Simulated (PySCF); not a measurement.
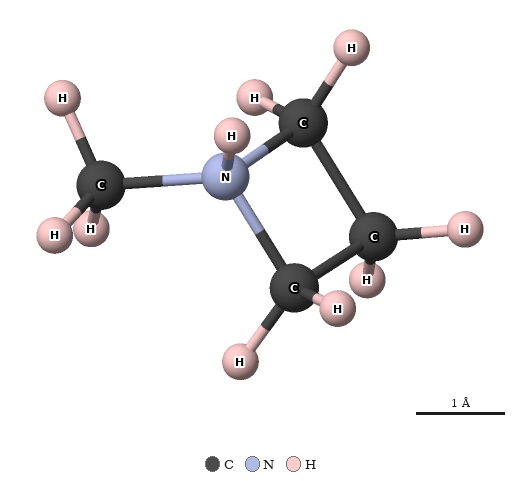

**Figure 1.** The structure as given in the input (ball-and-stick view, seen at a tilt). Bond lengths as drawn: C–C 1.53 Å, C–H 1.09 Å, C–N 1.47 to 1.50 Å and H–N 1.02 Å.

Energy and gradient calculation of C$_{4}$H$_{10}$N (charge +1)

- system: C$_{4}$H$_{10}$N, charge +1, SMILES C[NH+]1CCC1
- method: B3LYP/6-31G*, RKS (PySCF 2.14.0)

The geometry comes from this level: GFN2-xTB.

Input file (run.py):
```python
import pyscf.grad
from pyscf import gto, dft

mol = gto.Mole()
mol.atom = '''
C   -0.801450   1.529840   0.044010
N   -0.431900   0.182370   0.486220
C    1.034340  -0.098100   0.595180
C    0.930200  -1.197380  -0.467270
C   -0.573870  -0.909130  -0.528970
H   -0.525650   2.261730   0.802140
H   -0.281520   1.767020  -0.882890
H   -1.875470   1.586940  -0.127480
H   -0.936990  -0.017400   1.352550
H    1.325930  -0.435220   1.588330
H    1.635480   0.766410   0.319520
H    1.190630  -2.193050  -0.122460
H    1.469610  -0.992900  -1.387380
H   -0.941520  -0.532840  -1.481800
H   -1.217820  -1.718300  -0.189700
'''
mol.basis = '6-31g*'
mol.cart = True
mol.verbose = 4
mol.charge = 1
mol.max_memory = 1860
mol.build()

ks = dft.RKS(mol)
ks.xc = 'b3lyp'
ks.grids.level = 5
ks.conv_tol = 1e-10
ks.kernel()
if not ks.converged:
    ks = ks.newton().run(ks.mo_coeff, ks.mo_occ)

e_final = ks.e_tot
print(f'total energy: {e_final:.8f} hartree')
grad = ks.Gradients().kernel()
dip = ks.dip_moment()
pop, q = ks.mulliken_pop()
```

Run as:
```bash
OMP_NUM_THREADS=1 python run.py
```

Log:
```
PySCF version 2.14.0

[INPUT] num. atoms = 15
[INPUT] num. electrons = 40
[INPUT] charge = 1
[INPUT] spin (= nelec alpha-beta = 2S) = 0
[INPUT] symmetry False subgroup None
[INPUT] Mole.unit = angstrom
[INPUT] Cartesian GTO integrals (6d 10f)
[INPUT] Symbol           X                Y                Z      unit          X                Y                Z       unit  Magmom
[INPUT]  1 C     -0.801450000000   1.529840000000   0.044010000000 AA   -1.514521002533   2.890978614405   0.083166846742 Bohr   0.0
[INPUT]  2 N     -0.431900000000   0.182370000000   0.486220000000 AA   -0.816172713200   0.344629353337   0.918822636286 Bohr   0.0
[INPUT]  3 C      1.034340000000  -0.098100000000   0.595180000000 AA    1.954619319683  -0.185382132820   1.124727194819 Bohr   0.0
[INPUT]  4 C      0.930200000000  -1.197380000000  -0.467270000000 AA    1.757823241070  -2.262720267032  -0.883012326226 Bohr   0.0
[INPUT]  5 C     -0.573870000000  -0.909130000000  -0.528970000000 AA   -1.084457131104  -1.718006711626  -0.999608428111 Bohr   0.0
[INPUT]  6 H     -0.525650000000   2.261730000000   0.802140000000 AA   -0.993334537378   4.274050267713   1.515824913559 Bohr   0.0
[INPUT]  7 H     -0.281520000000   1.767020000000  -0.882890000000 AA   -0.531995698588   3.339183856629  -1.668420298117 Bohr   0.0
[INPUT]  8 H     -1.875470000000   1.586940000000  -0.127480000000 AA   -3.544124654838   2.998881976117  -0.240902286360 Bohr   0.0
[INPUT]  9 H     -0.936990000000  -0.017400000000   1.352550000000 AA   -1.770654481456  -0.032881234567   2.555949069780 Bohr   0.0
[INPUT] 10 H      1.325930000000  -0.435220000000   1.588330000000 AA    2.505644560345  -0.822446603933   3.001508695430 Bohr   0.0
[INPUT] 11 H      1.635480000000   0.766410000000   0.319520000000 AA    3.090609282204   1.448304999128   0.603805291321 Bohr   0.0
[INPUT] 12 H      1.190630000000  -2.193050000000  -0.122460000000 AA    2.249964615691  -4.144263877477  -0.231415861214 Bohr   0.0
[INPUT] 13 H      1.469610000000  -0.992900000000  -1.387380000000 AA    2.777160409922  -1.876309069081  -2.621768230699 Bohr   0.0
[INPUT] 14 H     -0.941520000000  -0.532840000000  -1.481800000000 AA   -1.779214940800  -1.006921668213  -2.800196171381 Bohr   0.0
[INPUT] 15 H     -1.217820000000  -1.718300000000  -0.189700000000 AA   -2.301346269018  -3.247116399840  -0.358481045830 Bohr   0.0

nuclear repulsion = 199.425972399949
number of shells = 50
number of NR pGTOs = 180
number of NR cGTOs = 95
basis = 6-31g*
ecp = {}

******** <class 'pyscf.dft.rks.RKS'> ********
method = RKS
initial guess = minao
damping factor = 0
level_shift factor = 0
DIIS = <class 'pyscf.scf.diis.CDIIS'>
diis_start_cycle = 1
diis_space = 8
diis_damp = 0
SCF conv_tol = 1e-10
SCF conv_tol_grad = None
SCF max_cycles = 50
direct_scf = True
direct_scf_tol = 1e-13
XC library pyscf.dft.libxc version 7.0.0
    S. Lehtola, C. Steigemann, M. J.T. Oliveira, and M. A.L. Marques.,  SoftwareX 7, 1–5 (2018)
XC functionals = b3lyp
    P. J. Stephens, F. J. Devlin, C. F. Chabalowski, and M. J. Frisch.,  J. Phys. Chem. 98, 11623 (1994)
radial grids:
    Treutler-Ahlrichs [JCP 102, 346 (1995); DOI:10.1063/1.469408] (M4) radial grids

becke partition: Becke, JCP 88, 2547 (1988); DOI:10.1063/1.454033
pruning grids: <function nwchem_prune>
grids dens level: 5
symmetrized grids: False
atomic radii adjust function: <function treutler_atomic_radii_adjust>
small_rho_cutoff = 0
Set gradient conv threshold to 1e-05
Initial guess from minao.
tot grids = 449432
init E= -213.663116506987
  HOMO = -0.364215982502131  LUMO = 0.00534565254262631  gap/eV = 10.05628
cycle= 1 E= -212.897957853979  delta_E= 0.765  |g|= 0.359  |ddm|= 3.29
  HOMO = -0.502462065061825  LUMO = -0.17738441434268  gap/eV = 8.84581
cycle= 2 E= -212.884842443181  delta_E= 0.0131  |g|= 0.46  |ddm|= 0.79
  HOMO = -0.526571133345777  LUMO = -0.150594362553496  gap/eV = 10.23085
cycle= 3 E= -212.929317727576  delta_E= -0.0445  |g|= 0.052  |ddm|= 0.371
  HOMO = -0.53094422534316  LUMO = -0.149771367275736  gap/eV = 10.37224
cycle= 4 E= -212.929753597451  delta_E= -0.000436  |g|= 0.0228  |ddm|= 0.0546
  HOMO = -0.528716645148385  LUMO = -0.148164300414766  gap/eV = 10.35536
cycle= 5 E= -212.929869102169  delta_E= -0.000116  |g|= 0.00456  |ddm|= 0.0226
  HOMO = -0.528769377628235  LUMO = -0.148417382327802  gap/eV = 10.34990
cycle= 6 E= -212.929874012989  delta_E= -4.91e-06  |g|= 0.000591  |ddm|= 0.00449
  HOMO = -0.528779046192102  LUMO = -0.148457639175458  gap/eV = 10.34907
cycle= 7 E= -212.929874087542  delta_E= -7.46e-08  |g|= 0.000206  |ddm|= 0.000689
  HOMO = -0.528791082496414  LUMO = -0.148459516976341  gap/eV = 10.34935
cycle= 8 E= -212.929874097519  delta_E= -9.98e-09  |g|= 1.92e-05  |ddm|= 0.000182
  HOMO = -0.528790884444762  LUMO = -0.148460932516823  gap/eV = 10.34931
cycle= 9 E= -212.929874097608  delta_E= -8.86e-11  |g|= 4.33e-06  |ddm|= 2.78e-05
  HOMO = -0.528790764423989  LUMO = -0.148460010831114  gap/eV = 10.34933
```

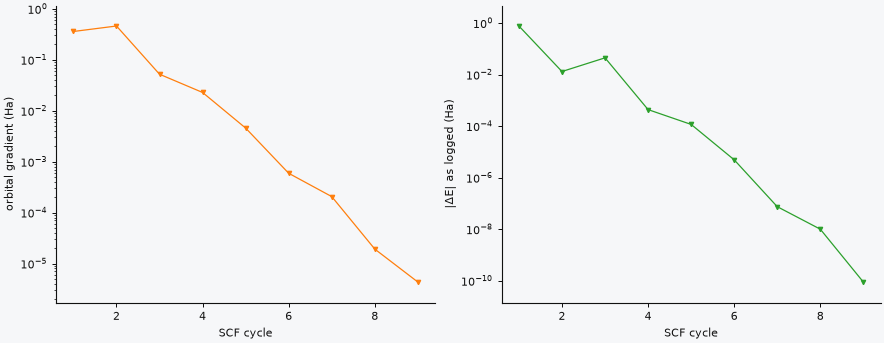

**Figure 2.** Convergence of the self-consistent field: orbital gradient and size of the energy change against the SCF cycle. The residual falls almost steadily, with no more than small rises.

```
Extra cycle  E= -212.929874097613  delta_E= -4.66e-12  |g|= 3.45e-06  |ddm|= 1.11e-05
converged SCF energy = -212.929874097613
total energy: -212.92987410 hartree

******** <class 'pyscf.grad.rks.Gradients'> for <class 'pyscf.dft.rks.RKS'> ********
unit = Eh/Bohr
grid_response = False
--------------- RKS gradients ---------------
         x                y                z
0 C     0.0060211679    -0.0188186475     0.0047940389
1 N     0.0126153314    -0.0073085385    -0.0124565103
2 C    -0.0254645331     0.0044650506    -0.0040029983
3 C    -0.0039013352     0.0039921318     0.0030755429
4 C     0.0041168114     0.0192161792     0.0166693581
5 H    -0.0014955563     0.0000096164    -0.0027370749
6 H    -0.0017564345     0.0011224189     0.0016897530
7 H     0.0024929179     0.0019968910     0.0000412734
8 H     0.0003554481     0.0016737827    -0.0017884655
9 H     0.0024077856    -0.0012761924    -0.0030219468
10 H     0.0014744919    -0.0035026118    -0.0007531024
11 H    -0.0006819280     0.0030811203    -0.0013255822
12 H    -0.0015819679    -0.0006683858     0.0026541619
13 H     0.0024637094    -0.0029829952    -0.0000940896
14 H     0.0029331786    -0.0009990618    -0.0027446594
----------------------------------------------

WARN: System has nonzero charge 1; the dipole moment is origin-dependent.
Location of origin: [0. 0. 0.]

Dipole moment(X, Y, Z, Debye): -1.04210,  0.29790,  1.27418
 ** Mulliken pop  **
pop of  0  C 1s           1.99183
pop of  0  C 2s           0.68614
pop of  0  C 3s           0.62457
pop of  0  C 2px          0.76370
pop of  0  C 2py          0.61043
pop of  0  C 2pz          0.75414
pop of  0  C 3px          0.37124
pop of  0  C 3py          0.15956
pop of  0  C 3pz          0.36600
pop of  0  C 3dxx         0.00828
pop of  0  C 3dxy         0.00555
pop of  0  C 3dxz         0.00607
pop of  0  C 3dyy         0.00249
pop of  0  C 3dyz         0.01129
pop of  0  C 3dzz         0.00552
pop of  1  N 1s           1.99163
pop of  1  N 2s           0.78555
pop of  1  N 3s           0.84722
pop of  1  N 2px          0.84776
pop of  1  N 2py          0.84169
pop of  1  N 2pz          0.85040
pop of  1  N 3px          0.42203
pop of  1  N 3py          0.40185
pop of  1  N 3pz          0.44962
pop of  1  N 3dxx        -0.00054
pop of  1  N 3dxy         0.01075
pop of  1  N 3dxz         0.01120
pop of  1  N 3dyy         0.00028
pop of  1  N 3dyz         0.00945
pop of  1  N 3dzz         0.00601
pop of  2  C 1s           1.99205
pop of  2  C 2s           0.69413
pop of  2  C 3s           0.58894
pop of  2  C 2px          0.57044
pop of  2  C 2py          0.74713
pop of  2  C 2pz          0.76771
pop of  2  C 3px          0.11903
pop of  2  C 3py          0.31390
pop of  2  C 3pz          0.33460
pop of  2  C 3dxx         0.00462
pop of  2  C 3dxy         0.01124
pop of  2  C 3dxz         0.00651
pop of  2  C 3dyy         0.00154
pop of  2  C 3dyz         0.00758
pop of  2  C 3dzz         0.00728
pop of  3  C 1s           1.99205
pop of  3  C 2s           0.68075
pop of  3  C 3s           0.62841
pop of  3  C 2px          0.68065
pop of  3  C 2py          0.73112
pop of  3  C 2pz          0.72149
pop of  3  C 3px          0.23626
pop of  3  C 3py          0.31288
pop of  3  C 3pz          0.31428
pop of  3  C 3dxx        -0.00202
pop of  3  C 3dxy         0.00474
pop of  3  C 3dxz         0.00667
pop of  3  C 3dyy         0.00669
pop of  3  C 3dyz         0.00841
pop of  3  C 3dzz         0.00257
pop of  4  C 1s           1.99205
pop of  4  C 2s           0.69419
pop of  4  C 3s           0.58913
pop of  4  C 2px          0.75420
pop of  4  C 2py          0.65465
pop of  4  C 2pz          0.67609
pop of  4  C 3px          0.27232
pop of  4  C 3py          0.23280
pop of  4  C 3pz          0.26252
pop of  4  C 3dxx         0.00197
pop of  4  C 3dxy         0.01015
pop of  4  C 3dxz         0.00850
pop of  4  C 3dyy        -0.00046
pop of  4  C 3dyz         0.01481
pop of  4  C 3dzz         0.00377
pop of  5  H 1s           0.51954
pop of  5  H 2s           0.24483
pop of  6  H 1s           0.52127
pop of  6  H 2s           0.24862
pop of  7  H 1s           0.51958
pop of  7  H 2s           0.24475
pop of  8  H 1s           0.49313
pop of  8  H 2s           0.09284
pop of  9  H 1s           0.52252
pop of  9  H 2s           0.24157
pop of  10  H 1s          0.52316
pop of  10  H 2s          0.24192
pop of  11  H 1s          0.52333
pop of  11  H 2s          0.25418
pop of  12  H 1s          0.52357
pop of  12  H 2s          0.25599
pop of  13  H 1s          0.52317
pop of  13  H 2s          0.24190
pop of  14  H 1s          0.52260
pop of  14  H 2s          0.24147
 ** Mulliken atomic charges  **
charge of    0C =     -0.36681
charge of    1N =     -0.47492
charge of    2C =     -0.16670
charge of    3C =     -0.32495
charge of    4C =     -0.16667
charge of    5H =      0.23562
charge of    6H =      0.23011
charge of    7H =      0.23567
charge of    8H =      0.41402
charge of    9H =      0.23591
charge of   10H =      0.23492
charge of   11H =      0.22249
charge of   12H =      0.22044
charge of   13H =      0.23493
charge of   14H =      0.23593
```

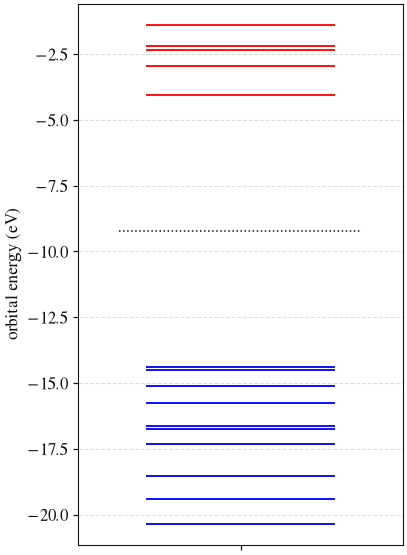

**Figure 3.** Orbital energies near the frontier; the dotted line parts filled from empty levels, and levels within 0.02 eV of each other stand side by side. Highest filled −14.39 eV, lowest empty −4.04 eV, 10.35 eV apart.

Key numbers:

| quantity | value |
| --- | --- |
| outcome | converged |
| total energy | −212.929874 hartree |
| basis functions | 95 |
| largest force | 1.345 eV/Å |
| HOMO | −14.39 eV |
| LUMO | −4.04 eV |
| hardware | 1 thread of Intel Xeon @ 2.70GHz, 189 GiB of memory available, shared host |
| wall time | 48 s |
| peak memory | 0.98 GiB |
